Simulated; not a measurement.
# Single-point calculation of CuPt

- system: CuPt (R-3m, 2 atoms in the cell)
- method: DFT, PBE, plane waves, PAW, no spin polarisation

The structure derives from a Materials Project entry.

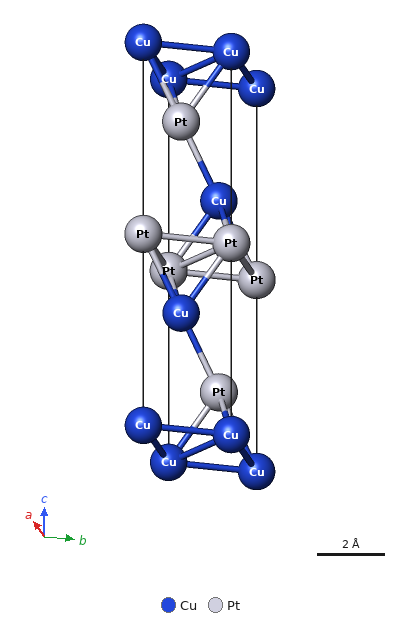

The structure as given in the input (ball-and-stick view of the cell 3 times as large as that of the calculation, set on its symmetry axes, seen at an oblique angle). An atom can appear more than once, as a periodic image.

**Key numbers**

| quantity | value |
| --- | --- |
| outcome | converged |
| space group (tolerance 0.01 Å) | R-3m (166) |
| electrons treated | 37 |
| free energy | −19148.4929 eV |
| Fermi energy | 19.941 eV |
| pressure | 5.62 GPa |
| largest force (length of the vector) | under 0.001 eV/Å |
| hardware | 1 thread of Arm Neoverse V1, 24 GiB of memory available, shared host |
| wall time | 9.3 s |
| peak memory | 0.4 GiB |

Settings chosen away from the usual ones: accuracy = "low". These settings are looser than, or depart from, a standard set-up, so the numbers are not reference values for this system. The input asks for low accuracy. Spin–orbit coupling is left out, which matters for Pt.

**Input file**
```yaml
crystal:
  lattice:
    - [1.3622969706, 0.7865225227, 4.24445499]
    - [-1.3622969706, 0.7865225227, 4.24445499]
    - [0.0, -1.5730450454, 4.24445499]
  atoms:
    - { symbol: Cu, position: [0.0, 0.0, 0.0] }
    - { symbol: Pt, position: [0.5, 0.5, 0.5] }
kpoints:
  mp_grid: { grid: [13, 13, 13] }
scf:
  occupations: { method: fermi_dirac, width: 0.05 }
hamiltonian:
  xc: pbe
  pseudopotentials: { kind: paw }
output:
  forces: true
  stress: true
  eigenvalues: true
  populations: true
accuracy: low
```

Launched with:
```bash
dft run input.yaml --threads 1 --pin off --max-ram 2048MiB --backend cpu --events-out ev --progress --plain --runs-dir out
```

**Log**
```
basis.fft_grid_basis auto: the FFT boxes are laid along the combinations [[1, 0, -1], [0, 1, -1], [0, 0, 1]] of the cell's own vectors, 2.725, 2.725 and 4.527 Å long. The dense box has 20×20×32 points. Along the cell's own vectors, as sized, it would have 32×32×32, 2.56 times as many. Of the 12 symmetry operations that the crystal satisfies within crystal.symmetry.tolerance (time reversal apart; of a slab, those that keep its plane) the dense box along the cell's own vectors carries 12, and the one as laid loses 8 of those. basis.fft_grid_basis: typed keeps the cell's own vectors: state it where this run's energies or levels are differenced outside the engine with another run's, or held beside a run that keeps those vectors.
Engine: dft, aarch64-unknown-linux-gnu
Pseudopotentials: kind: paw
Pseudopotential: Cu, paw, valence charge 19, recommended cutoff 420 eV (normal), Cu.paw
Pseudopotential: Pt, paw, valence charge 18, recommended cutoff 420 eV (normal), Pt.paw
Functional definition: PBE
  parameter kappa = 0.804
  parameter beta = 0.06672455060314922
  exchange = pbe_x(kappa = kappa, mu = beta*pi^2/3)
  correlation = pbe_c(beta = beta)
Crystal: 2 atoms, lattice volume = 27.287 Å³
Basis set: ecut = 420 eV, 537 PW (Γ), FFT grids on a1−a3, a2−a3, a3, exchange–correlation on 40×40×64 points (8 copies of the dense FFT grid, shifted against one another)
Bands: 23, of which v1, the nominal top of the filled ones, is band 19 counted from 1 (18 counted from 0)
Symmetry: 12 space group operations
Space group: R-3m (ITA 166), of the structure as read, at distance tolerance 3.0e-5 Å
k-points: 231 of 2197
Non-local potential: Cu, projectors of the file, l = 0: 3, l = 1: 2, l = 2: 3, l = 3: 1
Non-local potential: Pt, projectors of the file, l = 0: 3, l = 1: 2, l = 2: 2, l = 3: 1
PAW form: soft (Blöchl's): semilocal exchange-correlation on the pseudo side does not see the compensation charge
PAW one-centre angular grid: Cu, 590 points (default); XC on 64 Gauss nodes
PAW one-centre angular grid: Pt, 590 points (default); XC on 64 Gauss nodes
Initial density: superposition of atomic densities (neutral atoms: chi_scale 0, normalization atom), corrected by the library's trained network
Initial wavefunctions: pseudopotential atomic-orbital guess
Functional: x = pbe(κ = 0.804, μ = 0.2195149727645171), c = pbe(β = 0.06672455060314922)
SCF iter   1: F=—  HF=-19148.493642 eV  |F-HF|=—  |Δ(HF+E_count)|=         —  Δρ=6.82e-3  dr2=1.35e-2  ethr=1.77e-3  ⟨swp⟩=5.8  Hψ=20882  notcnv=0
preconditioner: auto → Kerker (q_TF=auto, 2.870 Å⁻¹)  [metal: Δε(μ)=0.010 eV  Ē_g=10.719 eV  σ=0.050 eV  W_gap=0.05  n_scr=14 (ndim 8)  ℏωp=32.6 eV  f_vac=0.000  D(μ)=1.52/eV (n_scr^D=16)]
SCF iter   2: F=—  HF=-19148.493641 eV  |F-HF|=—  |Δ(HF+E_count)|=   1.38e-6  Δρ=3.10e-3  dr2=4.03e-3  ethr=3.64e-5  ⟨swp⟩=2.2  Hψ=9208  notcnv=0
SCF iter   3: F=—  HF=-19148.493050 eV  |F-HF|=—  |Δ(HF+E_count)|=   5.91e-4  Δρ=1.65e-3  dr2=1.08e-3  ethr=1.09e-5  ⟨swp⟩=2.1  Hψ=7728  notcnv=0
SCF iter   4: F=—  HF=-19148.492883 eV  |F-HF|=—  |Δ(HF+E_count)|=   1.66e-4  Δρ=5.28e-4  dr2=1.22e-4  ethr=2.93e-6  ⟨swp⟩=1.4  Hψ=5604  notcnv=0
SCF iter   5: F=—  HF=-19148.492848 eV  |F-HF|=—  |Δ(HF+E_count)|=   3.56e-5  Δρ=9.81e-5  dr2=2.19e-6  ethr=3.29e-7  ⟨swp⟩=2.3  Hψ=7531  notcnv=0
SCF iter   6: F=—  HF=-19148.492853 eV  |F-HF|=—  |Δ(HF+E_count)|=   4.90e-6  Δρ=2.70e-5  dr2=2.70e-7  ethr=5.93e-9  ⟨swp⟩=2.0  Hψ=7833  notcnv=0
SCF iter   7: F=-19148.492853 eV  HF=-19148.492853 eV  |F-HF|=4.13e-8  |Δ(HF+E_count)|=   6.10e-8  Δρ=1.48e-5  dr2=4.63e-8  ethr=2.70e-10  ⟨swp⟩=5.4  Hψ=22807  notcnv=0
SCF 1 converged in 7 iterations: F = -19148.492853 eV  dr2 = 4.63e-8
  greatest PAW one-centre occupation: 1.000 electrons in one spin orbital (limit 2), on the Pt atom at site 1 (counted from 0), in its partial waves of l = 0
```

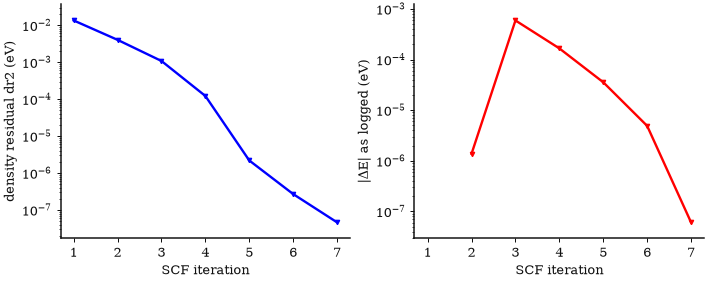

Convergence of the self-consistent field: density residual dr2 and size of the energy change against the SCF iteration. The residual falls at every step.

```
SCF converged after 7 iterations
Free energy (F): -19148.492853 eV
Harris-Foulkes:  -19148.492853 eV  (|F-HF|=4.13e-8)
Internal energy: -19148.481486 eV  (E = F + TS)
E sigma→0 (E₀):  -19148.487169 eV
Entropy (-TS):   -0.011367 eV (-5.683 meV/atom)
Fermi energy:    19.940746 eV
--- Per-component energies (eV) ---
  E_band       = -478.821891
  E_kinetic    = 938.618721
  E_local      = -5657.025121  (includes V_loc(G=0)·N_el)
  E_nonlocal   = 592.584269
  E_hartree    = 2405.611475
  E_xc         = -351.593884
  E_vxc        = -418.757077  (∫ρ·V_xc dr)
  E_paw        = -11119.606608  (= ΣΔE_a)
  E_vpaw       = -745.449547  (= ΣTr[D̂ρ^β])
  E_aug_tail   = 0.000459  (compensation charges beyond the density's cutoff)
  E_ewald      = -5957.070796
  E_smearing   = -0.011367  (= −TS)
  E_closure    = -0.000000  (closes the sum)
  Σ components = -19148.492853   (vs F -19148.492853, Δ=0.00e0)
--- Forces (eV/Å), atoms counted from 1 ---
  atom   1  Cu    -0.00000000     0.00000000     0.00000000
  atom   2  Pt     0.00000000     0.00000000     0.00000000
  max |Σ_I F_I| component: 6.49e-29 eV/Å
--- Stress (GPa, compression-positive) ---
        5.305059      -0.000000       0.000000
       -0.000000       5.305059      -0.000000
        0.000000       0.000000       6.252680
  P = ⅓ Tr σ = 5.6209 GPa (56.209 kbar)
--- Band table (eV; the first three rows and the last of 231) ---
  k-point 0: bands = ["-92.1446", "-78.3882", "-49.5622", "-49.4896", "-49.4896", "-32.4931", "-32.4670", "-32.4670", "10.2937", "13.7629", "16.2915", "16.2915", "17.1819", "17.1819", "17.3864", "18.2334", "18.2334", "19.6190", "19.6190", "19.8751", "25.8683", "35.3169", "38.4696"]
  k-point 1: bands = ["-92.1444", "-78.3866", "-49.5619", "-49.4918", "-49.4902", "-32.4926", "-32.4899", "-32.4733", "10.5087", "13.9134", "16.1782", "16.4387", "17.0790", "17.2225", "17.4221", "18.1657", "18.2567", "18.5969", "19.5577", "21.0796", "25.9245", "35.5778", "37.1785"]
  k-point 2: bands = ["-92.1438", "-78.3820", "-49.5612", "-49.4979", "-49.4918", "-32.5633", "-32.4905", "-32.4810", "11.1237", "14.3185", "15.9152", "16.7146", "16.8344", "17.3491", "17.5097", "17.7467", "18.0837", "18.3456", "19.3877", "22.4086", "26.1767", "34.1706", "36.6353"]
  k-point 230: bands = ["-92.1444", "-78.3866", "-49.5615", "-49.4918", "-49.4902", "-32.4927", "-32.4923", "-32.4733", "11.8589", "13.6704", "16.1320", "16.3483", "16.7180", "17.1782", "17.5709", "17.6254", "17.9957", "18.0768", "18.9331", "19.0998", "32.7030", "35.4791", "36.0095"]
--- Löwdin populations: 2 sites ---
  site symbol       q [e]
     0     Cu     18.6522
     1     Pt     18.0571
  spilling = 0.007855 (of n_electrons = 37.000000)
```

**File populations.tsv**
```
# site	symbol	l	j	q
# orbitals = lowdin
# n_electrons = 37.000000
# spilling = 0.007855
0	Cu	0_3S	-	1.996859
0	Cu	0_4S	-	0.885769
0	Cu	1_3P	-	5.999226
0	Cu	2_3D	-	9.770356
1	Pt	0_5S	-	1.982024
1	Pt	0_6S	-	1.029995
1	Pt	1_5P	-	5.996912
1	Pt	2_5D	-	9.048213
```
